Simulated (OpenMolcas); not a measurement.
## Multiconfigurational calculation for Fe²⁺

- system: Fe²⁺, among 6 point charges of −1 e at 2.14 Å, trigonal antiprism (D3d), axial distortion 1.1, whose field is part of the energies.
- method: state-averaged SS-CASPT2, IPEA shift 0.25, imaginary shift 0.1 hartree, closed shells 3s 3p correlated, active space 6 electrons in the shell 3d, basis ANO-RCC-VDZP, DKH2 scalar Hamiltonian, spin-orbit coupling by RASSI with atomic mean-field integrals (OpenMolcas)

## Key numbers

- outcome: converged
- energy of the lowest spin-free term: −1273.83335 hartree
- energy of the lowest spin-orbit level: −1273.83401 hartree
- CASPT2 correlation energy: −0.3378 hartree
- largest spread among components of a term: 65.7 cm⁻¹
- lowest reference weight: 0.930
- hardware: 1 thread of Arm Neoverse V1, 24 GiB of memory available, shared host
- wall time: 6.4 s

## Remarks

The components of ¹E, which symmetry makes degenerate, are split by 66 cm⁻¹ in CASPT2, and those of 2 more by over 50 cm⁻¹. This is an artefact; the levels of such states rest on averages and are uncertain by about as much. Limits: point charges lack covalency, field too small at true ligand charges; small active space favours high spin, ground spin may be wrong.

## Input file
```
&GATEWAY
Coord
1

Fe 0.0 0.0 0.0
Basis=ANO-RCC-VDZP
Group=XYZ
NoMove
AngMom=0.0 0.0 0.0
AMFI
XField
3 Angstrom 0
0.000000 1.857188 1.063227 -1.000000
1.608372 -0.928594 1.063227 -1.000000
1.608372 0.928594 -1.063227 -1.000000
&SEWARD
&RASSCF
FileOrb=start.orb
Symmetry=1
Spin=5
nActEl=6 0 0
Inactive=3 6
Ras2=5 0
CIRoot=5 5 1
SDav=5
CIMx=300
Iter=120 100
PrWF=0.3
OrbListing=Nothing
MaxOrb=0
>>> COPY $Project.JobIph JOB001
&RASSCF
FileOrb=start.orb
Symmetry=1
Spin=3
nActEl=6 0 0
Inactive=3 6
Ras2=5 0
CIRoot=45 45 1
SDav=45
CIMx=300
Iter=120 100
PrWF=0.3
OrbListing=Nothing
MaxOrb=0
>>> COPY $Project.JobIph JOB002
&RASSCF
FileOrb=start.orb
Symmetry=1
Spin=1
nActEl=6 0 0
Inactive=3 6
Ras2=5 0
CIRoot=50 50 1
SDav=50
CIMx=300
Iter=120 100
PrWF=0.3
OrbListing=Nothing
MaxOrb=0
>>> COPY $Project.JobIph JOB003
&RASSI
NrOfJobIphs=3 5 45 50
1 2 3 4 5
1 2 3 4 5 6 7 8 9 10 11 12 13 14 15 16 17 18 19 20 21 22 23 24 25 26 27
28 29 30 31 32 33 34 35 36 37 38 39 40 41 42 43 44 45
1 2 3 4 5 6 7 8 9 10 11 12 13 14 15 16 17 18 19 20 21 22 23 24 25 26 27
28 29 30 31 32 33 34 35 36 37 38 39 40 41 42 43 44 45 46 47 48 49 50
IphNames
JOB001
JOB002
JOB003
EJob
SpinOrbit
DIPRint=1.0
SOCoupling=1000.0
Subsets=2
Property=9
'ANGMOM' 1 'ANGMOM' 2 'ANGMOM' 3 'MLTPL  1' 1 'MLTPL  1' 2 'MLTPL  1' 3
'AMFI' 1 'AMFI' 2 'AMFI' 3
SOProperty=3
'ANGMOM' 1 'ANGMOM' 2 'ANGMOM' 3
>>> COPY JOB001 $Project.JobIph
&CASPT2
Multistate=5 1 2 3 4 5
NoMult
Frozen=2 3
IPEA=0.25
Imaginary=0.1
MaxIter=60
WThr=0.0 0.3 0.05
PrWF=0.5
NoMix
>>> COPY JOB002 $Project.JobIph
&CASPT2
Multistate=45 1 2 3 4 5 6 7 8 9 10 11 12 13 14 15 16 17 18 19 20 21 22
23 24 25 26 27 28 29 30 31 32 33 34 35 36 37 38 39 40 41 42 43 44 45
NoMult
Frozen=2 3
IPEA=0.25
Imaginary=0.1
MaxIter=60
WThr=0.0 0.3 0.05
PrWF=0.5
NoMix
>>> COPY JOB003 $Project.JobIph
&CASPT2
Multistate=50 1 2 3 4 5 6 7 8 9 10 11 12 13 14 15 16 17 18 19 20 21 22
23 24 25 26 27 28 29 30 31 32 33 34 35 36 37 38 39 40 41 42 43 44 45 46
47 48 49 50
NoMult
Frozen=2 3
IPEA=0.25
Imaginary=0.1
MaxIter=60
WThr=0.0 0.3 0.05
PrWF=0.5
NoMix
```

The file start.orb holds starting orbitals from an earlier step. A driver script formed the levels outside the program, from RASSI's spin-orbit matrix and the CASPT2 energies (for multi-state variants, the effective Hamiltonian), averaged over the components of each term or state. The log and the time are those of the CASPT2 step.

Launched with:
```bash
OMP_NUM_THREADS=1 MOLCAS_MEM=1689 MOLCAS_PROJECT=a pymolcas a.inp > a.log  # once for each step of the input, in one work folder
```

## Output (extracts)
```
--- CASPT2 ---
Orbital specifications:
      -----------------------

      Symmetry species                           1   2
                                                ag  au
      Frozen orbitals                            2   3
      Inactive orbitals                          1   3
      Active orbitals                            5   0
      Secondary orbitals                         7  13
      Deleted orbitals                           0   0
      Number of basis functions                 15  19
Type of calculation                        SS-CASPT2
      Fock operator                              state-specific
      IPEA shift                                 0.25
      Real shift                                 0.00
      Imaginary shift                            0.10
      The input orbitals will be transformed to quasi-canonical
Reference energy:       -1273.4955961280
      E2 (Non-variational):      -0.3376049360
      Shift correction:          -0.0001514336
      E2 (Variational):          -0.3377563696
      Total energy:           -1273.8333524976
      Residual norm:              0.0000008303
      Reference weight:           0.94213
      Contributions to the CASPT2 correlation energy
      Active & Virtual Only:         -0.1093265287
      One Inactive Excited:          -0.1569315639
      Two Inactive Excited:          -0.0713468435
Reference energy:       -1273.4897591619
      E2 (Non-variational):      -0.3374970026
      Shift correction:          -0.0001572325
      E2 (Variational):          -0.3376542351
      Total energy:           -1273.8274133969
      Residual norm:              0.0000004352
      Reference weight:           0.94198
      Contributions to the CASPT2 correlation energy
      Active & Virtual Only:         -0.1090113641
      One Inactive Excited:          -0.1569986216
      Two Inactive Excited:          -0.0714870169
::    CASPT2 Root  1     Total energy:  -1273.83335250
::    CASPT2 Root  2     Total energy:  -1273.82741340
::    CASPT2 Root  3     Total energy:  -1273.82731737
::    CASPT2 Root  4     Total energy:  -1273.81240855
::    CASPT2 Root  5     Total energy:  -1273.81254280
--- CASPT2 ---
Orbital specifications:
      -----------------------

      Symmetry species                           1   2
                                                ag  au
      Frozen orbitals                            2   3
      Inactive orbitals                          1   3
      Active orbitals                            5   0
      Secondary orbitals                         7  13
      Deleted orbitals                           0   0
      Number of basis functions                 15  19
Type of calculation                        SS-CASPT2
      Fock operator                              state-specific
      IPEA shift                                 0.25
      Real shift                                 0.00
      Imaginary shift                            0.10
      The input orbitals will be transformed to quasi-canonical
Reference energy:       -1273.3933584645
      E2 (Non-variational):      -0.3444547368
      Shift correction:          -0.0001517623
      E2 (Variational):          -0.3446064992
      Total energy:           -1273.7379649637
      Residual norm:              0.0000003068
      Reference weight:           0.94119
      Contributions to the CASPT2 correlation energy
      Active & Virtual Only:         -0.1106476261
      One Inactive Excited:          -0.1644303695
      Two Inactive Excited:          -0.0693767413
Reference energy:       -1273.3933073509
      E2 (Non-variational):      -0.3437523641
      Shift correction:          -0.0001531940
      E2 (Variational):          -0.3439055581
      Total energy:           -1273.7372129090
      Residual norm:              0.0000003728
      Reference weight:           0.94113
      Contributions to the CASPT2 correlation energy
      Active & Virtual Only:         -0.1099958100
      One Inactive Excited:          -0.1658731110
      Two Inactive Excited:          -0.0678834431
::    CASPT2 Root  1     Total energy:  -1273.73796496
::    CASPT2 Root  2     Total energy:  -1273.73721291
::    CASPT2 Root  3     Total energy:  -1273.73717255
::    CASPT2 Root  4     Total energy:  -1273.73323471
::    CASPT2 Root  5     Total energy:  -1273.73322086
::    CASPT2 Root  6     Total energy:  -1273.73224410
::    CASPT2 Root  7     Total energy:  -1273.73222058
::    CASPT2 Root  8     Total energy:  -1273.73202842
::    CASPT2 Root  9     Total energy:  -1273.72854224
::    CASPT2 Root 10     Total energy:  -1273.72649699
::    CASPT2 Root 11     Total energy:  -1273.72636005
::    CASPT2 Root 12     Total energy:  -1273.73167556
::    CASPT2 Root 13     Total energy:  -1273.73166362
::    CASPT2 Root 14     Total energy:  -1273.72621787
::    CASPT2 Root 15     Total energy:  -1273.72286685
::    CASPT2 Root 16     Total energy:  -1273.72052807
::    CASPT2 Root 17     Total energy:  -1273.72046822
::    CASPT2 Root 18     Total energy:  -1273.71987419
::    CASPT2 Root 19     Total energy:  -1273.71906239
::    CASPT2 Root 20     Total energy:  -1273.71484441
::    CASPT2 Root 21     Total energy:  -1273.71475677
::    CASPT2 Root 22     Total energy:  -1273.71398644
::    CASPT2 Root 23     Total energy:  -1273.71274885
::    CASPT2 Root 24     Total energy:  -1273.71275380
::    CASPT2 Root 25     Total energy:  -1273.70452724
::    CASPT2 Root 26     Total energy:  -1273.70435398
::    CASPT2 Root 27     Total energy:  -1273.69892220
::    CASPT2 Root 28     Total energy:  -1273.69896179
::    CASPT2 Root 29     Total energy:  -1273.69901783
::    CASPT2 Root 30     Total energy:  -1273.69605883
--- CASPT2 ---
Orbital specifications:
      -----------------------

      Symmetry species                           1   2
                                                ag  au
      Frozen orbitals                            2   3
      Inactive orbitals                          1   3
      Active orbitals                            5   0
      Secondary orbitals                         7  13
      Deleted orbitals                           0   0
      Number of basis functions                 15  19
Type of calculation                        SS-CASPT2
      Fock operator                              state-specific
      IPEA shift                                 0.25
      Real shift                                 0.00
      Imaginary shift                            0.10
      The input orbitals will be transformed to quasi-canonical
Reference energy:       -1273.3502789405
      E2 (Non-variational):      -0.3411197840
      Shift correction:          -0.0001409743
      E2 (Variational):          -0.3412607582
      Total energy:           -1273.6915396987
      Residual norm:              0.0000002140
      Reference weight:           0.94341
      Contributions to the CASPT2 correlation energy
      Active & Virtual Only:         -0.1087386358
      One Inactive Excited:          -0.1645056483
      Two Inactive Excited:          -0.0678754999
Reference energy:       -1273.3476842209
      E2 (Non-variational):      -0.3459548550
      Shift correction:          -0.0001547325
      E2 (Variational):          -0.3461095875
      Total energy:           -1273.6937938084
      Residual norm:              0.0000009488
      Reference weight:           0.94066
      Contributions to the CASPT2 correlation energy
      Active & Virtual Only:         -0.1101759259
      One Inactive Excited:          -0.1701318472
      Two Inactive Excited:          -0.0656470819
::    CASPT2 Root  1     Total energy:  -1273.69153970
::    CASPT2 Root  2     Total energy:  -1273.69379381
::    CASPT2 Root  3     Total energy:  -1273.68824484
::    CASPT2 Root  4     Total energy:  -1273.68800242
::    CASPT2 Root  5     Total energy:  -1273.68761743
::    CASPT2 Root  6     Total energy:  -1273.68538253
::    CASPT2 Root  7     Total energy:  -1273.68549968
::    CASPT2 Root  8     Total energy:  -1273.68225365
::    CASPT2 Root  9     Total energy:  -1273.68213471
::    CASPT2 Root 10     Total energy:  -1273.67678253
::    CASPT2 Root 11     Total energy:  -1273.67840005
::    CASPT2 Root 12     Total energy:  -1273.67825185
::    CASPT2 Root 13     Total energy:  -1273.67987054
::    CASPT2 Root 14     Total energy:  -1273.67688312
::    CASPT2 Root 15     Total energy:  -1273.67462838
::    CASPT2 Root 16     Total energy:  -1273.67668299
::    CASPT2 Root 17     Total energy:  -1273.67638356
::    CASPT2 Root 18     Total energy:  -1273.67094440
::    CASPT2 Root 19     Total energy:  -1273.67085285
::    CASPT2 Root 20     Total energy:  -1273.66559463
::    CASPT2 Root 21     Total energy:  -1273.66678248
::    CASPT2 Root 22     Total energy:  -1273.66675665
::    CASPT2 Root 23     Total energy:  -1273.66079695
::    CASPT2 Root 24     Total energy:  -1273.66227805
::    CASPT2 Root 25     Total energy:  -1273.66216574
::    CASPT2 Root 26     Total energy:  -1273.65096138
::    CASPT2 Root 27     Total energy:  -1273.64758067
::    CASPT2 Root 28     Total energy:  -1273.64759295
::    CASPT2 Root 29     Total energy:  -1273.62833266
::    CASPT2 Root 30     Total energy:  -1273.62765381
```

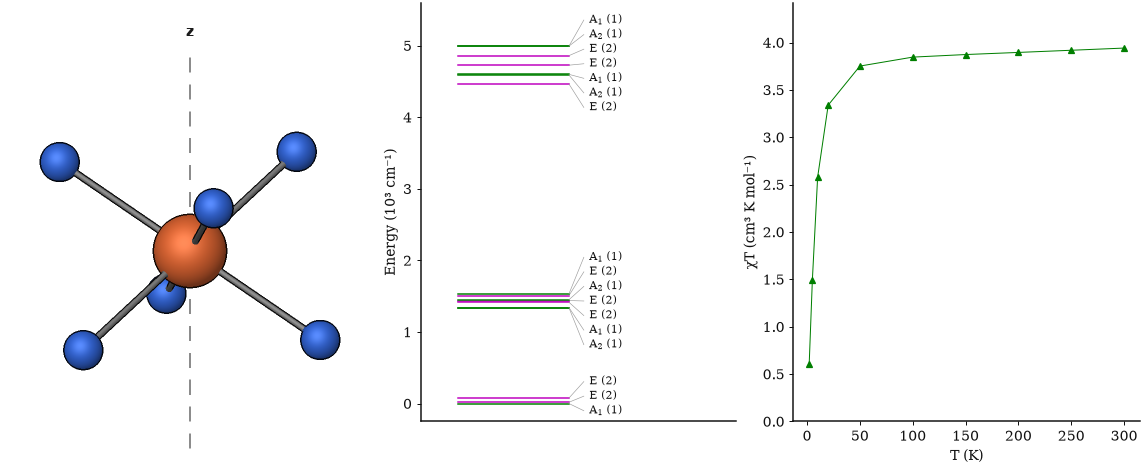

Fig. 1: Fe²⁺ (3d⁶) among 6 point charges of −1 e at 2.14 Å, arranged as: trigonal antiprism (D3d), axial distortion 1.1, with its levels and susceptibility. Labels give the representation in O, Td, D4 or D3 as the site allows (double group for half-integer spin) where it could be assigned and, in brackets, the degeneracy; spin-free states, where drawn, share the zero of the spin-orbit levels. Powder susceptibility by Van Vleck's formula. The ground level is A₁, non-degenerate, 100 % from states of spin multiplicity 5. The next level lies at 19 cm⁻¹ (E). χT is 0.601 cm³ K mol⁻¹ at 2 K and 3.94 at 300 K, an effective moment of 5.62 μB.
